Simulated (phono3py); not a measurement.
# ZnS: how well the lattice conducts heat

ZnS in the cubic space group F4̄3m, with a = 5.297 Å. LDA force constants from the unnamed code, conductivity by phono3py; third-order terms from a 4 × 4 × 4 supercell, between atoms up to 4.5 Å apart, 21 × 21 × 21 phonon wavevectors.

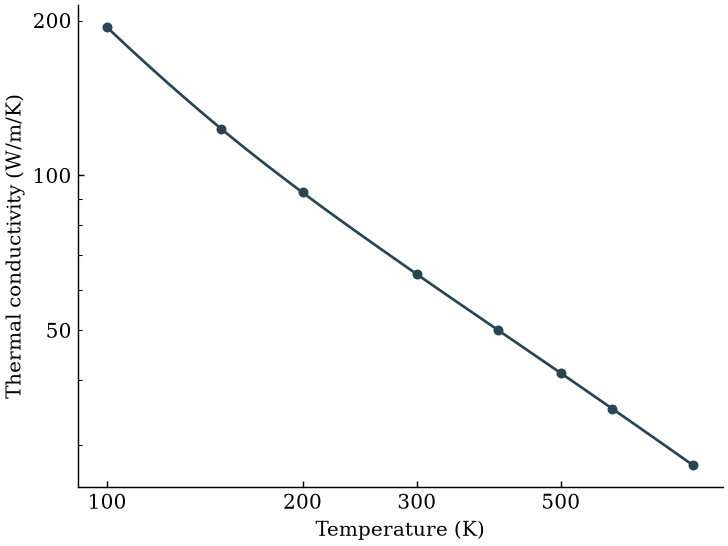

At 300 K the lattice conducts 64 W/m/K. From 300 K up the conductivity falls as T to the power −0.87, near but not exactly 1/T. Three-phonon scattering and scattering by natural isotopes are included in the relaxation-time approximation, which counts normal processes as resistive and so tends to lie low. Four-phonon processes, which would lower the values, aren't included, nor are surfaces and defects, which limit real samples at low temperature.

Unless a measurement is named, the values are calculated.

Measured cost: 3.8 min on 8 threads of AMD EPYC 7R43 (Zen 3), shared host (phono3py, three-phonon scattering from given force constants, LDA, ZnS, 2 atoms in the unit cell, supercell 8×8×8, third-order supercell 4×4×4, dense mesh 21×21×21). The earlier runs whose files it reads are not counted.
